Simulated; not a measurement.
# Vibrational modes of TlBi₂

TlBi₂, hexagonal, space group P6/mmm (No. 191). Drawn are three of the zone-centre modes. The arrows give direction and relative size of each atom's displacement. Modes computed with PBEsol by linear response (a plane-wave cutoff of 420 eV and 12 × 12 × 16 k-points), at the computed lattice constants.

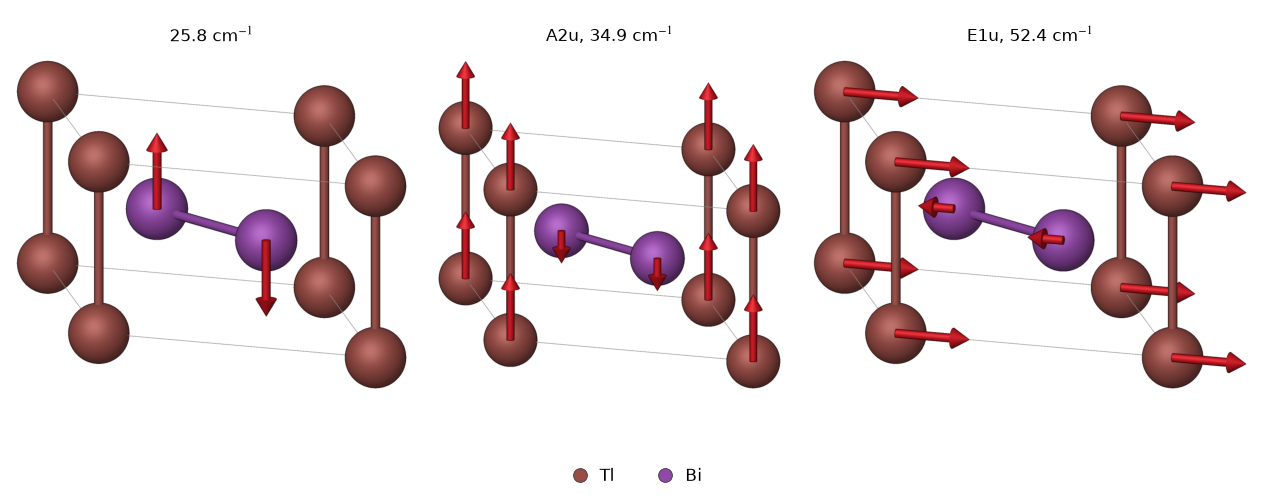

The mode at 25.8 cm⁻¹: only Bi atoms move. The A2u mode at 34.9 cm⁻¹: Tl has 67 % of the kinetic energy. The E1u mode at 52.4 cm⁻¹ is twofold, so the motion can also point elsewhere; in it Tl has 67 % of the kinetic energy.

The run (DFPT phonons, PBEsol, TlBi2, 3 atoms, k-mesh 12×12×16, cutoff 420 eV) took 5.3 min on 4 threads of Intel Xeon at 2.50GHz (Skylake/Cascade Lake), shared host.
